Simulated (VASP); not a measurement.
# Electron bands of FeAs by spin

Westerveldite (FeAs) (space group Pnma, No. 62), with a = 5.786 Å, b = 3.377 Å and c = 5.971 Å. Computed with PBEsol+U in VASP (4 × 6 × 4 k-points). The cell of 8 atoms carries a moment of 10.10 μB. Zero is the Fermi level, the same for both spins.

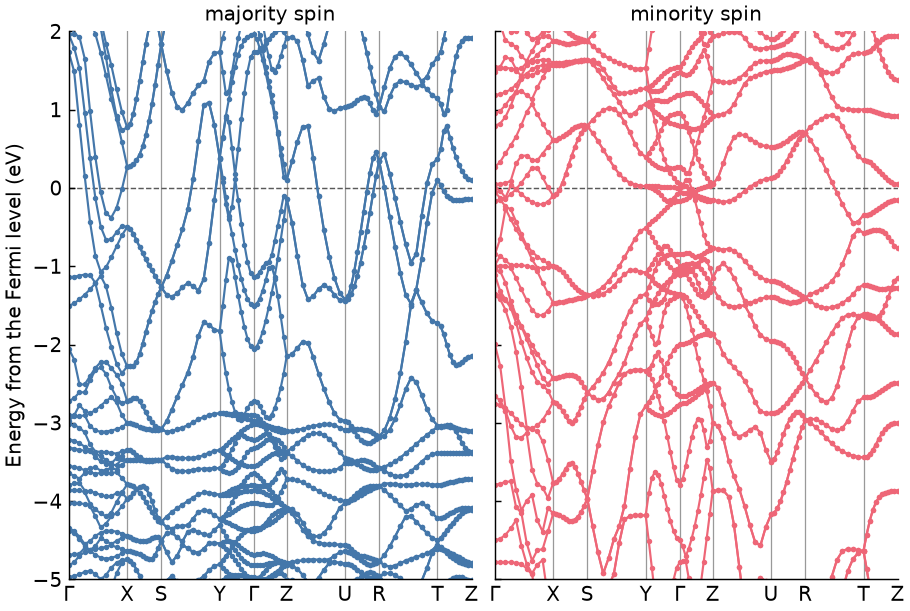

Five majority bands cross the Fermi level. Three minority bands cross the Fermi level. The bands are those of this one magnetic state; whether another order of the moments lies lower isn't tested here. Spin–orbit coupling isn't included.

Run time: 5.1 min on 4 MPI ranks of AMD EPYC 9R14 (Zen 4), shared host (VASP, SCF and bands, PBEsol+U, spin-polarised, FeAs, 8 atoms, k-mesh 4×6×4, cutoff 400 eV).
